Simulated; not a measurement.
# B_O in Al2O3 (R-3c), charge −1, part 2 of 2

Wanted: the geometry of B_O at charge −1 in Al2O3 (R-3c), and the states that it brings. We take a cell of 80 host atoms with 1 O taken out and 1 B put in.

Plane-wave PAW DFT, PBEsol; relaxation and single points of a defect supercell at fixed charge in a uniform background.

So far: The starting structure; Geometry, PBEsol.

**3. Single point on the relaxed structure**

Level of this step: plane-wave PAW DFT, PBEsol; single point of a charged defect supercell on the structure relaxed with PBEsol; PAW set soft_1.

The relaxed structure is kept and the sampling changed to a 2×2×2 shifted mesh. This run also reports how far each state near the gap is spread.

The sampling is now a 2×2×2 shifted mesh.

qm1.point/input.yaml

```yaml
crystal:
  checkpoint: "../qm1.relax.run"
  host: checkpoint
total_charge: -1
basis:
  ecutwfc: 420
  xc_grid: 2
hamiltonian:
  xc: pbesol
  pseudopotentials: { kind: paw, paw: { folder: soft_1 }, xc_functional: pbe }
kpoints:
  mp_grid: { grid: [2, 2, 2], shift: [0.5, 0.5, 0.5] }
scf:
  occupations: { method: fermi_dirac, width: 0.01 }
  max_iter: 60
output:
  forces: true
  eigenvalues: true
  charged_corrections:
    epsilon: [3.29, 3.29, 3.26]
    static_epsilon: [9.66, 9.66, 11.75]
    defect_position: [0.625, 0.277916, 0.472084]
  eigenstates: { localisation: true }
  populations: true
  band_densities: [{ bands: [v1, v1] }, { bands: [c1, c1] }]
  write_density: true
  write_potential: true
  volumetric_format: npy
checkpoint:
  read: "../qm1.relax.run"
  write: "../qm1.point.run"
  compress: false
  write_wavefunctions: false
  write_every: 100000
```

Started as:

```console
$ dft run input.yaml --threads 4 --pin off --max-ram 7536MiB --backend cpu --events-out ev --progress --plain --runs-dir out
```

Numbers of over 12 decimals in the logs are rounded to 6 here.

What it wrote:

```text
[...]
crystal.checkpoint: the structure is that of <dir>, a `relax` run, at its step 6: its result, under pbesol at a charge of -1 e; 80 atoms read, 0 with a starting moment; crystal.structure_sha256 for this input is
[...]
Crystal: 80 atoms, lattice volume = 684.717 Å³
Basis set: ecut = 420 eV, 13355 PW (Γ), exchange–correlation on 144×144×144 points (8 copies of the dense FFT grid, shifted against one another)
Bands: 271, of which v1, the nominal top of the filled ones, is band 191 counted from 1 (190 counted from 0)
Symmetry: 1 space group operations
[...]
k-points: 4 of 8 (time reversal used)
[...]
iter 1 solved again at ethr=4.78e-7 eV; its pass at ethr=3.10e-3 eV (dr2=1.83e-3 eV) is discarded
[...]
SCF iter   6: F=-43403.084438 eV  HF=-43403.084438 eV  |F-HF|=8.15e-9  |Δ(HF+E_count)|=   1.54e-7  Δρ=2.81e-6  dr2=3.56e-8  ethr=2.62e-11  ⟨swp⟩=12.5  Hψ=7598  notcnv=0
SCF 1 converged in 6 iterations: F = -43403.084438 eV  dr2 = 3.56e-8
[...]
SCF converged after 6 iterations
Free energy (F): -43403.084438 eV
[...]
Internal energy: -43403.084438 eV  (E = F + TS)
E sigma→0 (E₀):  -43403.084438 eV
Fermi energy:    11.451278 eV
[...]
--- Forces (eV/Å), atoms counted from 1 ---
  atom   1  Al    -0.00567884     0.00227777    -0.00048471
  atom   2  Al    -0.02861557    -0.01985858     0.01130319
  [... 13 atoms left out ...]
  atom  16  O      0.01558579     0.01626618    -0.00304117
  [... 1 atom left out ...]
  atom  18  O      0.00750023     0.02208757     0.01278174
  [... 22 atoms left out ...]
  atom  41  Al     0.03035186     0.01778828    -0.01644850
  [... 3 atoms left out ...]
  atom  45  O     -0.00956298    -0.00532116     0.00201450
  [... 3 atoms left out ...]
  atom  49  B     -0.03160619     0.06103199     0.00201409
  [... 3 atoms left out ...]
  atom  53  Al     0.00734207    -0.02830399    -0.01578536
  atom  54  Al     0.02006410    -0.02155632     0.01832088
  [... 2 atoms left out ...]
  atom  57  O      0.01045051     0.00659946    -0.00148921
  [... 22 atoms left out ...]
  atom  80  O     -0.02756472    -0.00149796     0.00257597
  max |Σ_I F_I| component: 1.61e-5 eV/Å
[...]
F Makov-Payne    = n/a  (the rows are of the electrons' constant alone; dft place-levels tells what screens the charge)
[...]
--- Band table (eV) ---
[...]
[... further k-points left out ...]
--- Löwdin populations: 80 sites ---
  site symbol       q [e]
     0     Al      1.7501
     1     Al      1.8814
  [... 13 atoms left out ...]
    15      O      6.7939
  [... 1 atom left out ...]
    17      O      6.7925
  [... 22 atoms left out ...]
    40     Al      1.8815
  [... 3 atoms left out ...]
    44      O      6.7491
  [... 3 atoms left out ...]
    48      B      3.9514
  [... 3 atoms left out ...]
    52     Al      1.8259
    53     Al      1.8260
  [... 2 atoms left out ...]
    56      O      6.7491
  [... 22 atoms left out ...]
    79      O      6.7939
  spilling = 0.007984 (of n_electrons = 382.000000)
--- Band densities, each state counted as filled ---
  window                                       electrons  max residual (eV)  cut levels
  bands: [v1, v1]                               2.000000             2.4e-9           0
  bands: [c1, c1]                               2.000000             8.1e-5           0
```

Wall time 69 s (4 threads of Arm Neoverse V1, shared host); peak memory 3.5 GiB.

Reading the cycles: dr2 is the Hartree energy of the density residual (eV), the measure of convergence; HF is the Harris–Foulkes estimate of the energy, which meets the free energy F at convergence.

Under PBEsol at a 2×2×2 shifted mesh the largest force component on this structure is 0.06 eV/Å.

From eigenstates.tsv, first k-point; energies on the run's zero. The participation number counts the atoms that a state is spread over, of 80; bands count from 0.

```
spin  band  energy (eV)  occupation  participation  largest share on  share
both   185        7.293        2.00           34.7               O18   0.06
both   186        7.379        2.00           41.5               O18   0.05
both   187        7.461        2.00           31.9               O80   0.08
both   188        7.548        2.00           22.2               B49   0.10
both   189       10.490        2.00            4.4               B49   0.45
both   190       10.922        2.00            4.2               B49   0.46
both   191       12.011        0.00            3.4               B49   0.53
both   192       13.994        0.00           77.5               O39   0.02
both   193       15.427        0.00           77.1               O38   0.02
both   194       16.341        0.00           63.6              Al12   0.03
both   195       16.455        0.00           66.9              Al11   0.03
```

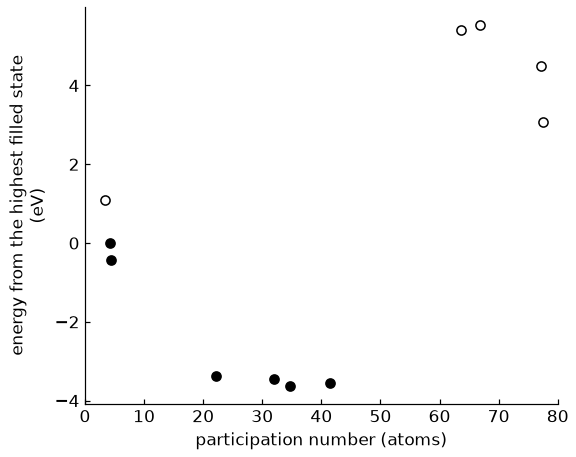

States next to the filling edge at the first k-point: energy against spread. Filled marks are occupied, open marks empty.

Under PBEsol at the first k-point of a 2×2×2 shifted mesh, the highest filled state is spread over 4 of 80 atoms, and the lowest empty one, 1.09 eV above it, is spread over 3 of 80 atoms.

Löwdin populations of the atoms near the centre, and their excess over far atoms of the same element, which can also hold differences between inequivalent host sites (the log counts sites from 0):

```
atom  distance from the centre (Å)  electrons  excess
 B49                          0.06      3.951       -
Al41                          1.98      1.881   0.129
 Al2                          1.98      1.881   0.129
Al53                          1.99      1.826   0.074
Al54                          1.99      1.826   0.074
 O45                          2.63      6.749  -0.029
 O57                          2.64      6.749  -0.029
 O80                          2.69      6.794   0.016
```

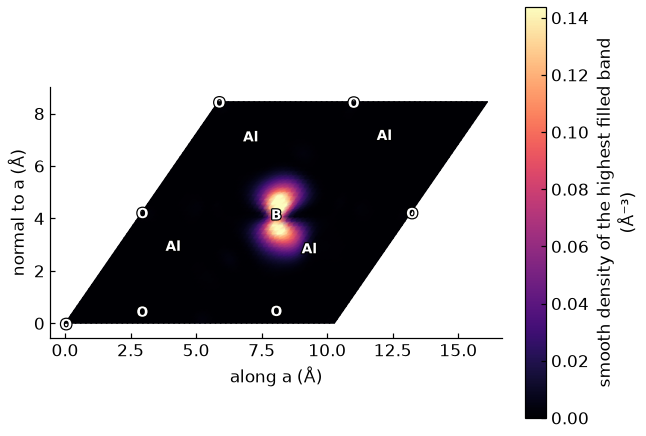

Smooth density of the highest filled band in the ac plane at fractional y = 0.278, through the centre, with atoms of Al and O and B within 0.45 Å of it.

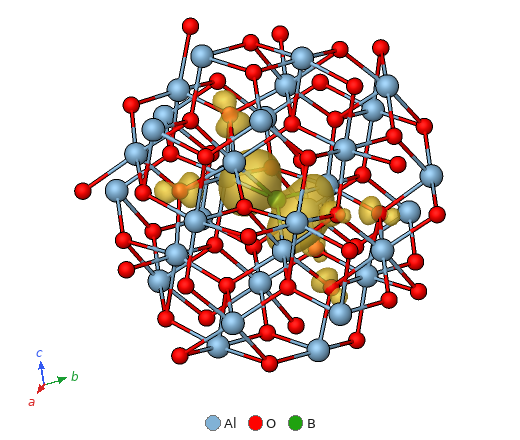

Surface of smooth density of the highest filled band = 0.043 Å⁻³, which holds about 70 % of the integral of its size. Atoms within 5.5 Å of the centre are drawn.

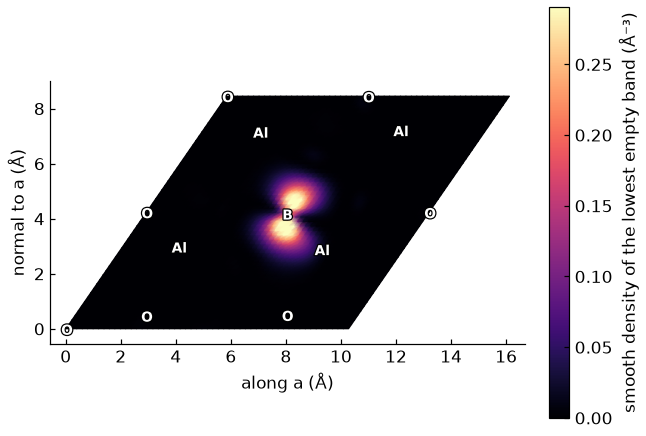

Smooth density of the lowest empty band in the ac plane at fractional y = 0.278, through the centre, with atoms of Al and O and B within 0.45 Å of it.

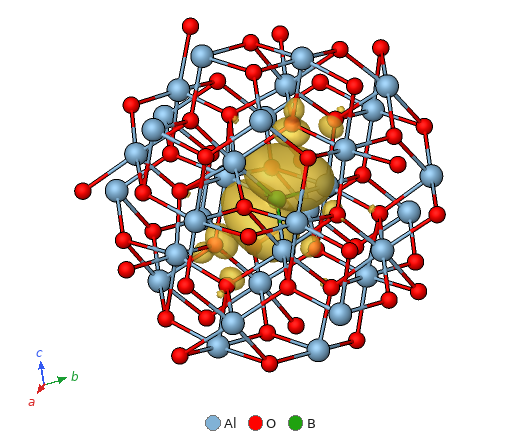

Surface of smooth density of the lowest empty band = 0.035 Å⁻³, which holds about 70 % of the integral of its size. Atoms within 5.5 Å of the centre are drawn.

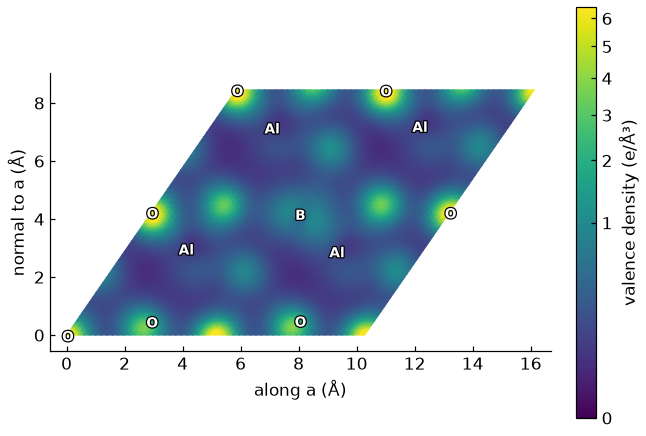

Valence density in the ac plane at fractional y = 0.278, through the centre, with atoms of Al and O and B within 0.45 Å of it. It is the smooth field of the valence electrons, not physical close to the nuclei. The colour scale is stretched toward low values.

From the caveats of place-levels on the PBEsol run of this state at a 2×2×2 shifted mesh, each cut to its opening words:

- charge −1: its displacements don't fall off away from the defect: farther atoms stand 0.023 Å off the host's places

**4. Results**

| Property | Result |
| --- | --- |
| charge | −1 |
| total moment | none, the run has no spin polarisation |
| energy gained in the first finished relaxation of this state as set up | 3.43 eV, from the randomly displaced start |
| largest displacement from the ideal sites | 0.19 Å |
| neighbours of B49 | Al 1.95, Al 1.95, Al 2.04, Al 2.04, O 2.65, O 2.65 Å |
| correction by place-levels, image charge and alignment (PBEsol) | 0.25 eV |
| move of B49 off its site | 0.07 Å |
| highest filled state at the first k-point | spread over 4 of 80 atoms |
| lowest empty state at the first k-point | 1.09 eV above it, spread over 3 of 80 atoms |

In words: At charge −1 the cell relaxes by 3.43 eV from its start (a figure that depends in part on that start) in its first finished relaxation; after the last one (PBEsol) atoms stand up to 0.19 Å from the ideal sites; at the first k-point the highest filled state is spread over 4 of 80 atoms and the lowest empty one lies 1.09 eV above it. place-levels (PBEsol) holds charge −1 at 0 μB (lowest) and 2 μB (0.14 eV over the lowest), and puts (0/−1) at 3.80 eV (no change of the lowest state) and (−1/−2) at 4.98 eV above the valence top, with a gap of 6.04 eV. The energy fell by 3.428 eV from the randomly displaced start; against the sites as typed, Al54 ends farthest off, by 0.19 Å, once the mean shift is taken out. Against a neutral run at the same places, place-levels reads the difference in charge as narrow (1.25 Å where it is widest against the cell, wide from 1.36 Å); the carrier so read can be that of either run. Keep in mind: PBEsol makes the gap too small and tends to spread out bound carriers.

[Logs are printed without paths, hosts, clocks, repeated set-up lines and the standing remarks that a program may print on its own settings, such as how far it seeks lower states.]

[Hosts, paths, dates, database ids (printed as entryN), source tags and the programs' standing remarks are cut or masked in the printed files.]

[A defect's name tells the site on which it was built; relaxed atoms can leave that site.]

[For some hosts the program warned that the k-mesh of the response run may be too coarse for force constants and the static dielectric constant; such warnings are not shown here.]
